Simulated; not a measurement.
Run report: Gd2ScSb3Pd3, geometry relaxation (part 1 of 4)

System: Gd2ScSb3Pd3 (18 atoms in the cell).
Method: DFT PBEsol, scalar-relativistic, plane waves, PAW, spin-polarised.

The structure derives from a Materials Project entry. It belongs to a series of runs on one base structure; here: 4 Gd, 2 Sc on the 6 sites of Gd, cell and atoms relaxed. Figures and captions count atoms from 1; the log counts them from 0 in places.

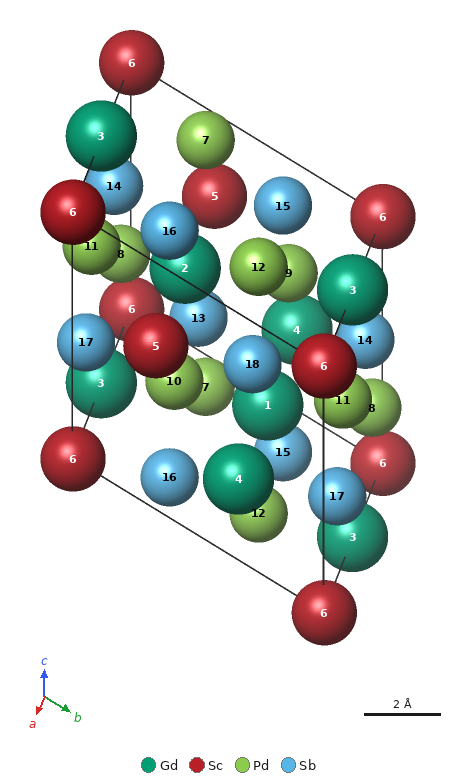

Fig. 1: The structure as given in the input (spheres-only view of the cell of the calculation, seen at an oblique angle; atoms are numbered from 1 in the order of the input). An atom can appear more than once, as a periodic image.

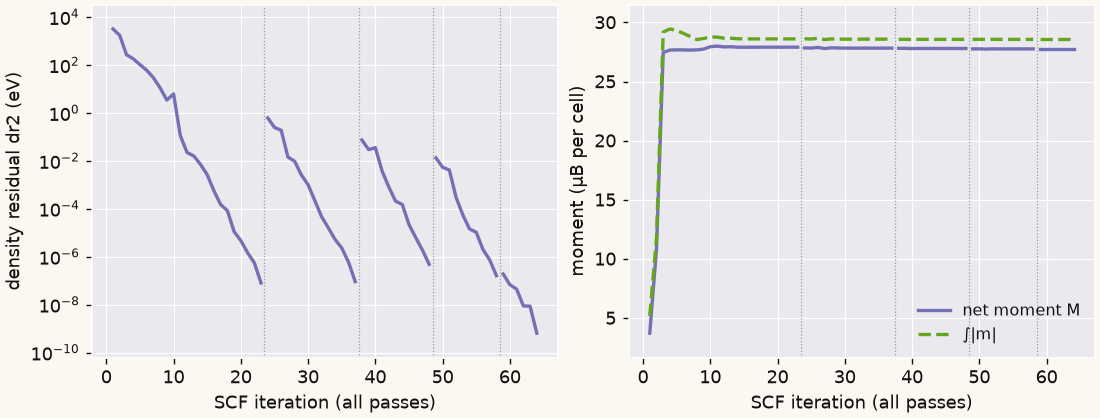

Fig. 2: Convergence of the self-consistent field: density residual dr2 and magnetic moment against the SCF iteration. The dotted lines part the SCF passes of the relaxation: geometry steps, rejected trials and re-solves on a re-selected basis. The 5 passes take 6 to 23 iterations each, 64 in all. The net moment goes from 3.7 to 27.8 μB per cell.

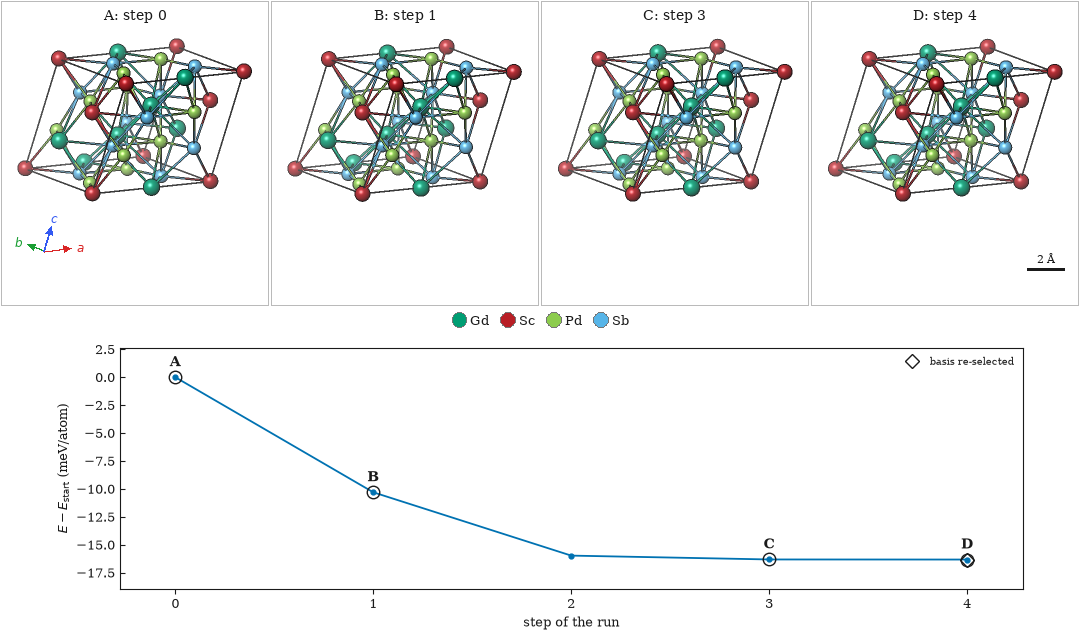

Fig. 3: Frames of the relaxation (ball-and-stick view of the cell of the calculation, seen slightly off an axis) above the curves, on which the letters mark them (the first geometry is step 0 here and step 1 in the log).

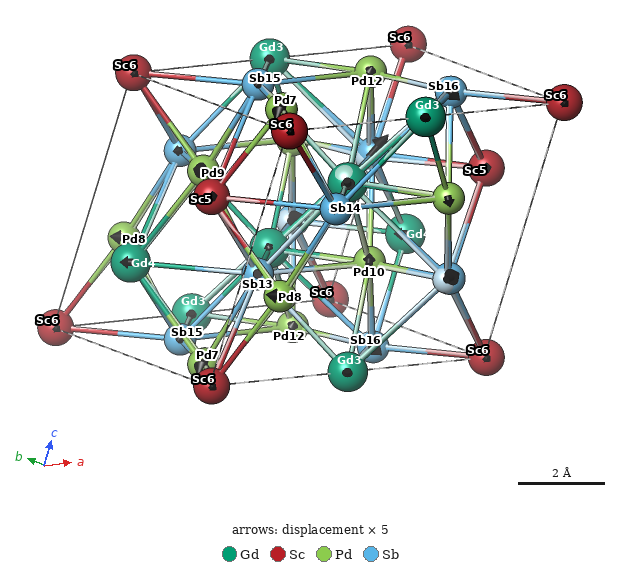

Fig. 4: Start (faint) and end (solid) with the displacements (without the part carried along by the change of the cell) as black arrows, magnified 5 times (ball-and-stick view of the cell of the calculation, seen slightly off an axis). Sb18 moves most relative to the cell: 0.15 Å. Largest moves by element: Sb 0.15 Å, Pd 0.11 Å, Gd 0.08 Å, Sc 0.04 Å. The drawn cell changes as follows: a 7.237 → 7.253 Å (+0.2 %), b = c 7.818 → 7.815 Å (0.0 %); the volume changes by +0.1 %. Among the contacts that change: Pd8–Sb17 2.943 → 2.775 Å, Pd9–Sb18 2.937 → 2.774 Å, Gd1–Sb18 3.216 → 3.355 Å, Sc6–Sb18 3.168 → 3.049 Å. Over 3 geometry steps the energy falls by 16.3 meV per atom. Largest force component: 0.84 eV/Å at the start, 0.014 eV/Å at the end. The pressure goes from 0.14 to 0.02 GPa. A last SCF at the same geometry on a re-selected plane-wave basis shifts the energy by next to nothing (0.0 meV per atom). (Atoms are counted from 1 in the order of the input.)

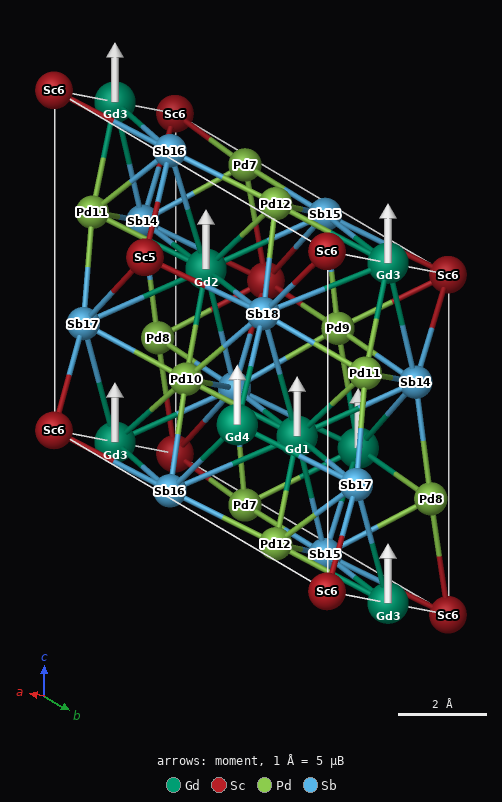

Fig. 5: Magnetic moments of the sites as white arrows (ball-and-stick view of the cell of the calculation, seen at an oblique angle; atoms are numbered from 1 in the order of the input); small moments hardly show. The run is collinear, so the axis drawn is arbitrary. Site moments: Gd1, Gd4 (6.92 μB); Gd2, Gd3 (6.91 μB). They are counted near the atoms and needn't add up to the moment of the cell.

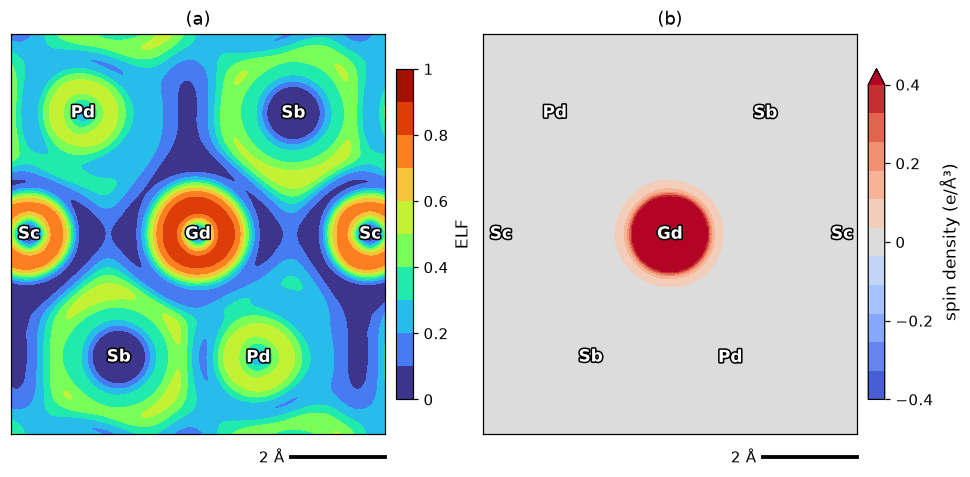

Fig. 6: (a) electron localisation function; (b) spin density on the (010) plane of the calculation cell. Atoms in the plane: Gd, Sc, Pd and Sb. Sc–Pd (2.82 Å): the ELF is about 0.35 at the midpoint; no shared electron pair. Sc–Sb (3.05 Å): the ELF is about 0.40 at the midpoint (no localised pair between them). Gd–Sb (3.11 Å): the ELF is about 0.25 at the midpoint and 0.10 at its lowest between the atoms; no shared electron pair. The strong features right at Gd, Sc and Pd lie inside the PAW spheres (semicore, d or f shells) and say nothing about bonding. The cell of the calculation (18 atoms) carries 27.8 μB net. In a PAW calculation such maps are meaningful between the atoms, not at the nuclei.

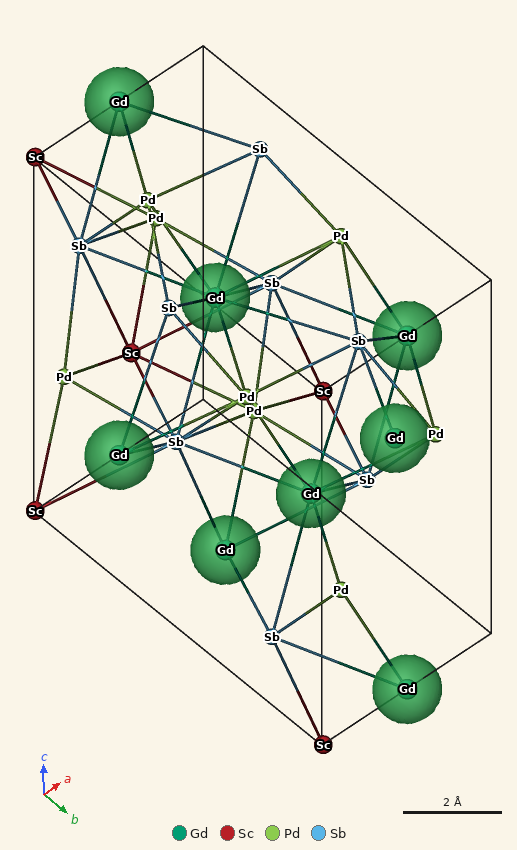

Fig. 7: Isosurface of the spin density at +1 e/Å³ (green), seen at an oblique angle. Sticks mark near contacts. The outline is the calculation cell. The cell of the calculation (18 atoms) carries 27.8 μB net.

The input and output of the run follow.

## The input
```yaml
crystal:
  lattice:
    - [0.0, 0.0, -7.2366410034]
    - [0.0, -7.8182552619, 0.0]
    - [-6.7708076701, 3.9091276309, 0.0]
  atoms:
    - { symbol: Gd, position: [0.5032872661, 0.6623187098, 0.3285268587], spin: 7.0 }
    - { symbol: Gd, position: [0.4991964365, 0.332662146, 0.6742510179], spin: 7.0 }
    - { symbol: Gd, position: [0.5025878218, 0.9997573296, 1.0045884012], spin: 7.0 }
    - { symbol: Gd, position: [0.005521893, 0.6630047924, 0.3325596066], spin: 7.0 }
    - { symbol: Sc, position: [0.0025436988, 0.3334941225, 0.6658125555] }
    - { symbol: Sc, position: [0.0051472964, 1.0044475861, 1.0030532065] }
    - { symbol: Pd, position: [0.1752645525, 0.3386726152, 0.0011406044] }
    - { symbol: Pd, position: [0.1765576354, 0.0022657893, 0.331202046] }
    - { symbol: Pd, position: [0.1775142674, 0.6695363013, 0.6691986503] }
    - { symbol: Pd, position: [0.6777982217, 0.3312890969, 0.325579975] }
    - { symbol: Pd, position: [0.6800135899, 0.0025422782, 0.669036952] }
    - { symbol: Pd, position: [0.6801961956, 0.6674115201, -0.0015767751] }
    - { symbol: Sb, position: [0.2687405163, 0.3321240097, 0.333844691] }
    - { symbol: Sb, position: [0.2774746953, -0.0018670571, 0.6649801314] }
    - { symbol: Sb, position: [0.2747846567, 0.6695615793, 0.0024999786] }
    - { symbol: Sb, position: [0.7787234826, 0.3359439282, -0.0022207862] }
    - { symbol: Sb, position: [0.7698379333, 0.0010550703, 0.330653273] }
    - { symbol: Sb, position: [0.771797457, 0.6645674397, 0.6574556292] }
basis:
  ecutwfc: 420
kpoints:
  mp_grid: { grid: [4, 3, 3] }
hamiltonian:
  xc: pbesol
scf:
  occupations: { method: gaussian, width: 0.05 }
  lower_state_search: "off"
output:
  forces: true
  stress: true
  eigenvalues: true
  populations: true
  hubbard: { sites: [{ species: Gd, l: f }] }
  write_density: true
  write_potential: true
  elf: true
  volumetric_format: npy
magnetization:
  spin_polarized: true
relax:
  adjacent_minimum: "off"
  f_tol: 0.03
  max_steps: 45
  cell: { stress_tol: 0.2 }
```

Run as:
```bash
dft run input.yaml --threads 8 --pin off --max-ram 14336MiB --backend cpu --events-out ev --progress --plain --runs-dir out
```

## What the program printed
```
Gd: projections on atomic orbitals take those of the free atom [Kr 4d10] 4f7 5s2 5p6 5d1 6s2, of charge +0.00 (hamiltonian.pseudopotentials.projection_atoms); the dataset's partial waves leave at most 2.5e-4 of an orbital's norm unspanned inside its sphere
Engine: dft, aarch64-unknown-linux-gnu
Pseudopotentials: kind: paw
Pseudopotential: Gd, paw, valence charge 18, recommended cutoff 420 eV (normal), Gd.paw
Pseudopotential: Sc, paw, valence charge 11, recommended cutoff 420 eV (normal), Sc.paw
Pseudopotential: Pd, paw, valence charge 18, recommended cutoff 420 eV (normal), Pd.paw
Pseudopotential: Sb, paw, valence charge 15, recommended cutoff 420 eV (normal), Sb.paw
Functional definition: PBEsol
  exchange = pbesol_x
  correlation = pbesol_c
Crystal: 18 atoms, lattice volume = 383.078 Å³
Basis set: ecut = 420 eV, 7495 PW (Γ), exchange–correlation on 100×108×108 points (8 copies of the dense FFT grid, shifted against one another)
Bands: 192, of which v1, the nominal top of the filled ones, is band 146 counted from 1 (145 counted from 0)
Symmetry: 1 space group operations
Space group: P1 (ITA 1), of the structure as read, at distance tolerance 7.3e-5 Å
Magnetic group: BNS 1.1 (UNI 1), of the structure as read, at distance tolerance 7.3e-5 Å
k-points: 19 of 36 (time reversal used)
Non-local potential: Gd, projectors of the file, l = 0: 3, l = 1: 2, l = 2: 2, l = 3: 3
Non-local potential: Sc, projectors of the file, l = 0: 3, l = 1: 2, l = 2: 3, l = 3: 1
Non-local potential: Pd, projectors of the file, l = 0: 2, l = 1: 2, l = 2: 2, l = 3: 1
Non-local potential: Sb, projectors of the file, l = 0: 2, l = 1: 2, l = 2: 2, l = 3: 2
PAW form: soft (Blöchl's): semilocal exchange-correlation on the pseudo side does not see the compensation charge
PAW frozen core: Gd, regenerated for the run's functional, and the local potential with it (the file was generated under x = pbe(κ = 0.804, μ = 0.2195149727645171), c = pbe(β = 0.06672455060314922))
PAW frozen core: Sc, regenerated for the run's functional, and the local potential with it (the file was generated under x = pbe(κ = 0.804, μ = 0.2195149727645171), c = pbe(β = 0.06672455060314922))
PAW frozen core: Pd, regenerated for the run's functional, and the local potential with it (the file was generated under x = pbe(κ = 0.804, μ = 0.2195149727645171), c = pbe(β = 0.06672455060314922))
PAW frozen core: Sb, regenerated for the run's functional, and the local potential with it (the file was generated under x = pbe(κ = 0.804, μ = 0.2195149727645171), c = pbe(β = 0.06672455060314922))
PAW one-centre angular grid: Gd, 590 points (default); XC on 64 Gauss nodes
PAW one-centre angular grid: Sc, 590 points (default); XC on 64 Gauss nodes
PAW one-centre angular grid: Pd, 590 points (default); XC on 64 Gauss nodes
PAW one-centre angular grid: Sb, 590 points (default); XC on 64 Gauss nodes
Initial density: superposition of atomic densities (chi_scale 0.1, normalization cell, long waves kept (reshape's long-wave potential 0.02 eV rms))
Starting moments: Σ|m| = 28 μB on 4 of 18 sites
Initial wavefunctions: pseudopotential atomic-orbital guess
Functional: x = pbesol(κ = 0.804, μ = 0.12345679012345678), c = pbesol(β = 0.046)
```

The PBEsol cell relaxation behind this (18 atoms in its input) needed 7.9 min of wall time on 8 threads of Arm Neoverse V2, with a peak memory of 4.1 GiB. The host was shared, and the program was a development build.
